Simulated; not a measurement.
# Atomic motion in the optical modes of Mg₂Sn

Mg₂Sn in the cubic space group Fm3̄m. The arrows show how the atoms move in two of the vibrations at the zone centre; half a period later all arrows turn round. Modes computed with PBEsol by linear response (a plane-wave cutoff of 1143 eV and 14 × 14 × 14 k-points), at the computed lattice constants.

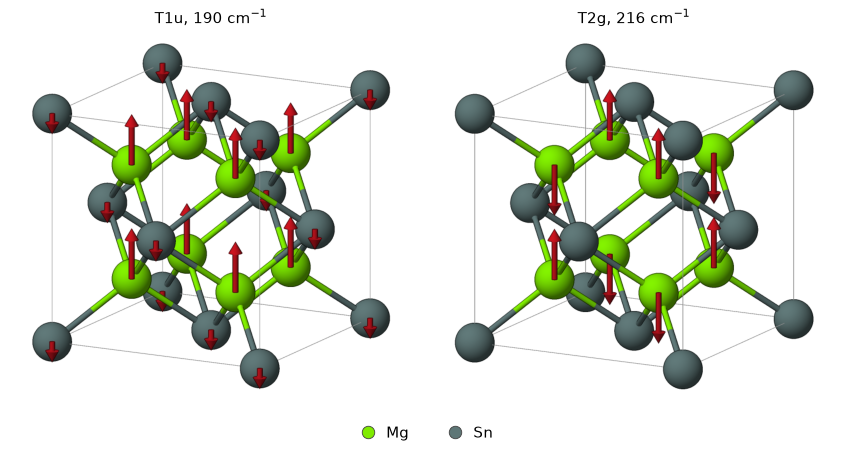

- The T1u mode at 190 cm⁻¹ is threefold, so the motion can also point elsewhere; in it Mg has 71 % of the kinetic energy.
- The T2g mode at 216 cm⁻¹ is threefold, so the motion can also point elsewhere; in it only Mg atoms move.

The run (DFPT phonons, PBEsol, Mg2Sn, 3 atoms, k-mesh 14×14×14, cutoff 1142.9 eV) took 91 s on 4 threads of AMD EPYC 7R13 (Zen 3), shared host.
